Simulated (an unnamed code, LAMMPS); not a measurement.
## Glassy B2O3 (130 atoms): a reference run and its variants

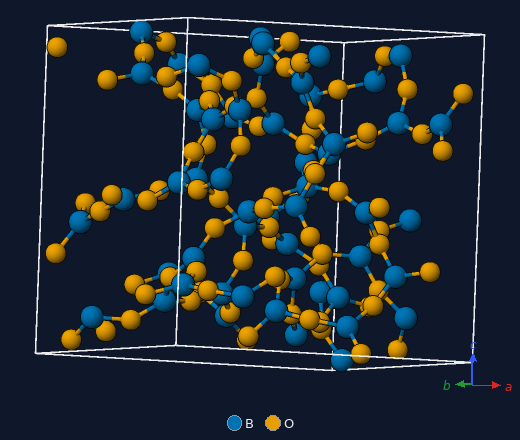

The cell (boron blue, oxygen orange). Bonds to atoms that aren't drawn are left out. Some periodic images of atoms are drawn too.

Density of this cell: 1.80 g/cm³. The cell holds 130 atoms: 52 B and 78 O. Its edges and angles: a = 11.864 Å, b = 11.864 Å, c = 11.864 Å, α = 90.0°, β = 90.0°, γ = 90.0°. 130 atoms (52 B, 78 O) placed at random at 1.8 g/cm³, melted at 3000 K for 20 ps at fixed volume with the Buckingham and Coulomb pair potential of Guillot and Sator (Geochim. Cosmochim. Acta 71, 1249 (2007)) with the boron terms of Wang et al. (J. Non-Cryst. Solids 498, 294 (2018)). Quenched from 3000 K to 300 K at 10 K/ps and fixed volume, held 5 ps.

Geometry: as built.

Reference run: Kohn-Sham DFT, PBE, PAW (set soft_2), plane waves (unnamed code), cutoff 420 eV, Γ point, fixed occupations.

- r.m.s. force component: 0.8654 eV/Å
- pressure: -8.955 GPa
- gap (highest filled to lowest empty level): 4.477 eV
- SCF cycles: 9
- time: 19 s on 8 threads of Arm Neoverse V1, shared host

Variants, in no order:
A. charge +1 (smearing 0.025 eV, spin polarised)
B. cutoff 350 eV
C. support functions high

**Question.** Rank the variants by how far their forces lie from the reference's, least first.

C, B, A.

```csv
variant,"Δ force, r.m.s. (meV/Å)",share of r.m.s. force (%)
C. support functions high,0.634,0.0733
B. cutoff 350 eV,6.3,0.728
"A. charge +1 (smearing 0.025 eV, spin polarised)",93.8,10.8
```

[Logs are printed without paths, hosts, clocks, repeated set-up lines and the standing remarks that a program may print on its own settings, such as how far it seeks lower states.]

[Hosts, paths, dates, database ids (printed as entryN), source tags and the programs' standing remarks are cut or masked in the printed files.]
